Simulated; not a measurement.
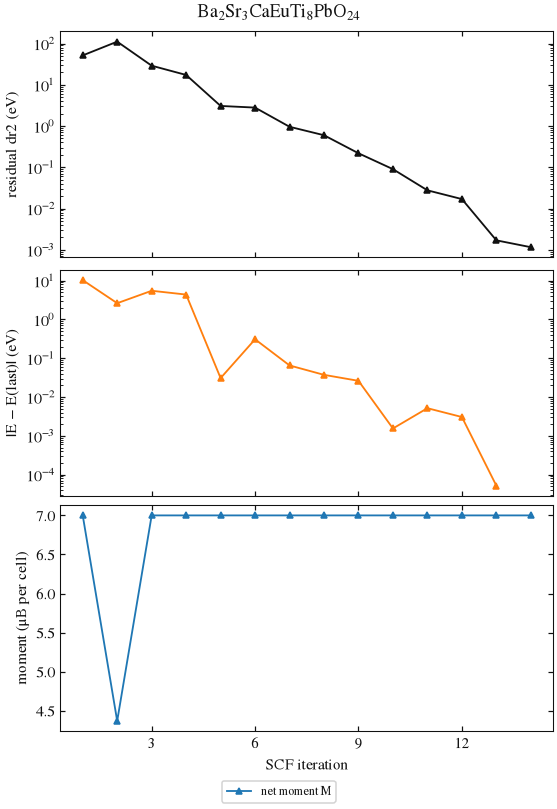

The plot shows the SCF iterations of a calculation: density residual dr2, distance of the Harris–Foulkes energy from its last value, magnetic moments. dr2 is the charge part; the magnetisation has a residual of its own.

The run: Ba2Sr3CaEuTi8PbO24 (40 atoms in the cell), by the program, DFT PBE+U, scalar-relativistic, plane waves, PAW; cutoff 420 eV, 4×4×4 k-mesh, Gaussian smearing of 0.05 eV, collinear spins, U = 3 eV on Eu f and 5 eV on Ti d.

Did the calculation converge?

It was still iterating, at step 14, when the time limit ended it. The residual is still falling at the last step (down to 1.2 × 10⁻³). The program keeps the magnetisation out of the quasi-Newton mixer until iteration 8 and then restarts the mixer with it.

What happens to the magnetisation?

The net moment stays near 7.0 μB per cell, with excursions between 4.4 and 7.0 on the way, though in an unconverged run this needn't be final.

Run time: the PBE+U cell relaxation behind this (40 atoms in its input) was stopped at its time limit after 5.3 min of wall time on 8 threads of Arm Neoverse V1, with a peak memory of 9 GiB. The host was shared with other jobs. The program was a development build.
